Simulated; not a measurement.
# AgOF: what a guessed cell relaxes into, part 3 of 3

The task: take a trial cell of AgOF to zero force and stress.

DFT PBE, scalar-relativistic, plane waves, PAW. The steps go on from the part before.

### 5 Full relaxation

The end of the coarse run is the new start.

input.yaml

```yaml
crystal:
  lattice:
    - [3.3431922328, -0.0006648466, 0.0]
    - [-1.6710592096, 2.895208144, 0.0]
    - [0.0, 0.0, 32.33779592]
  atoms:
    - { symbol: Ag, position: [1.0040295065, 1.0040238004, 0.2945633808], spin: 0.75 }
    - { symbol: O, position: [0.6706949123, 0.3373549027, 0.325828324], spin: 1.11 }
    - { symbol: F, position: [0.3373685812, 0.6707142968, 0.2592600804], spin: 0.24 }
  periodic: [true, true, false]
basis:
  ecutwfc: 420
kpoints:
  mp_grid: { grid: [12, 12, 1] }
hamiltonian:
  xc: pbe
scf:
  occupations: { method: gaussian, width: 0.02 }
output:
  forces: true
  stress: true
  eigenvalues: true
  populations: true
  write_density: true
  write_potential: true
  elf: true
  volumetric_format: npy
magnetization:
  spin_polarized: true
relax:
  adjacent_minimum: "off"
  f_tol: 0.01
  max_steps: 80
  cell: { stress_2d_tol: 0.02 }
```

On the command line:

```bash
$ dft run input.yaml --threads 1 --pin off --max-ram 2560MiB --backend cpu --events-out ev --progress --plain --runs-dir out
```

The program printed, shortened:

```text
Warning: 1 symmetry operations that the atoms keep within the bar at which the run's group was sought (crystal.symmetry.tolerance 1.0e-5, or twice it) were not taken beside the 1 unitary ones that the detection took (of a slab, those that keep its plane). If the more symmetric cell is [...]
Warning: RAYON_NUM_THREADS=1 ignored (pool sized by the plan → 1); use --threads N
[...]
Pseudopotentials: kind: paw
Pseudopotential: Ag, paw, valence charge 19, recommended cutoff 420 eV (normal), Ag.paw
Pseudopotential: O, paw, valence charge 6, recommended cutoff 420 eV (normal), O.paw
Pseudopotential: F, paw, valence charge 7, recommended cutoff 420 eV (normal), F.paw
Functional definition: PBE
[...]
WARN: The output density's exchange-correlation potential varies sharply where the density is thin. Do not read a vacuum level from v_tot or v_xc, or from such a field of the output density. On a cell that repeats whose density bears no net charge and no dipole along the vacuum's axis use [...]
--- Relaxed structure (1 steps of the walk, 1 accepted, 1 SCFs on fresh bases) ---
  F+E_penalty+E_count = -8961.92289760 eV   max|allowed force component| = 6.279e-3 eV/Å   (the final SCF, on the basis selected at the relaxed cell)
  cell:  # Å, volume = 312.9693 Å³
    - [3.3431922328, -0.0006648466, 0.0]
    - [-1.6710592096, 2.895208144, 0.0]
    - [0.0, 0.0, 32.33779592]
  atoms:
    - { symbol: Ag, position: [1.0040295064999998, 1.0040238004, 0.29456338079999994] }
    - { symbol: O, position: [0.6706949122999999, 0.3373549026999999, 0.32582832399999995] }
    - { symbol: F, position: [0.33736858119999996, 0.6707142968, 0.2592600804] }
--- Löwdin populations: 3 sites ---
  site symbol       q [e]    m [muB]
     0     Ag     17.7543     0.6178
     1      O      6.5574     1.1659
     2      F      7.5646     0.2194
  spilling = 0.003867 (of n_electrons = 32.000000)
```

Wall time 8.8 min (1 thread of Arm Neoverse N1, shared host); peak memory 1.1 GiB.

Relaxation path:

```csv
step,energy from step 1 (eV/cell),largest force component (eV/Å),area (Å²)
1,0.0000,0.0062,9.678
2,0.0000,0.0063,9.678
```

Step 1 is the start. The plane-wave basis is chosen anew at step 2, where the geometry repeats and the energy can jump.

```csv
,before,after
a (Å),3.343,3.343
b (Å),3.343,3.343
γ (°),120.0,120.0
area (Å²/atom),3.23,3.23
thickness between outermost nuclei (Å),2.15,2.15
shortest distance (Å),2.179,2.179
layer group,p3m1 (No. 69),p3m1 (No. 69)
```

By site:

```csv
atom,moment in the atom's sphere (μB),Löwdin electrons
Ag1,0.68,17.75
O2,1.01,6.56
F3,0.22,7.56
```

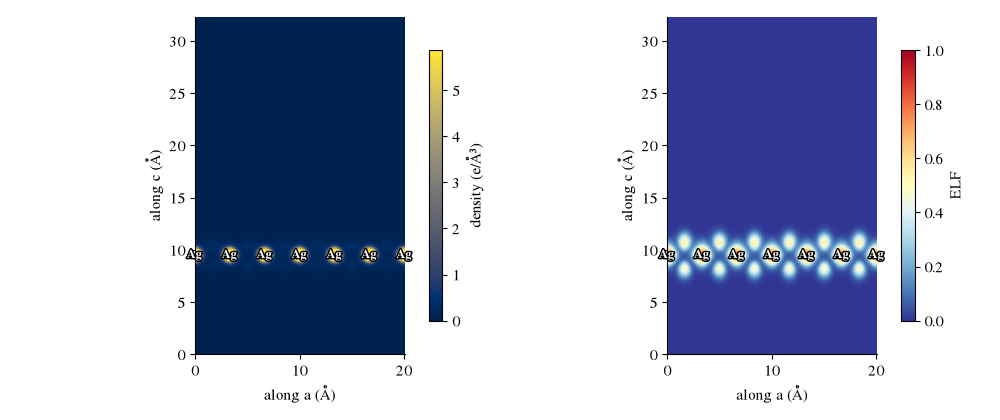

Density (left) and ELF (right) in a lattice plane of the grid's cell (edges 3.34 and 32.34 Å, at 0.004 of the third edge), which holds Ag. Only atoms in the plane are labelled; the density scale stops at 5.87 e/Å³. Both are smooth fields of the valence electrons: close to the nuclei they are not physical.

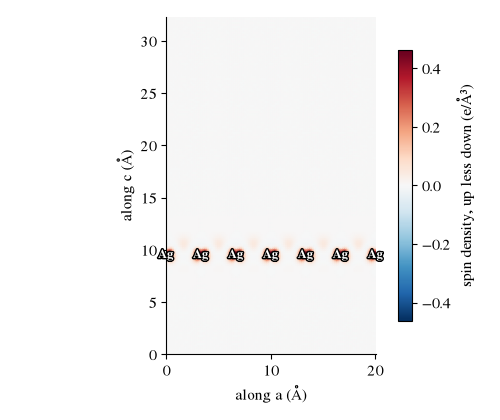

Spin density in a lattice plane of the grid's cell (edges 3.34 and 32.34 Å, at 0.004 of the third edge), which holds Ag.

Maxima of ELF outside the ion cores: 0.87 beside O, off the lines to its neighbours, 0.6 Å from O; 0.83 in the shell around F, 0.6 Å from F.

### 6 Summary of results

The summary covers parts 1 to 3. Changes of volume or cell count from the first structure of part 1.

| quantity | value |
| --- | --- |
| symmetry at the end (tolerance 0.02 Å) | layer group p3m1 (No. 69) |
| relaxed cell | a = 3.343 Å, b = 3.343 Å, γ = 120.0° |
| area | 3.23 Å²/atom |
| thickness between outermost nuclei | 2.15 Å |
| energy over the elements (uncorrected; H, N, O, F and Cl as molecules) | -0.27 eV/atom |
| gap on the mesh | 0.39 eV |
| total moment | 2.00 μB/cell |

The symmetry goes from layer group p1 (No. 1) to layer group p3m1 (No. 69), and the area per atom grows by 15.0 % from the first guess. It lies below the elements, which doesn't yet make it stable: competing phases were not computed in this session. No finished test with a distortion of lower symmetry is shown, so the end may be a saddle point. Other magnetic orders were not searched.
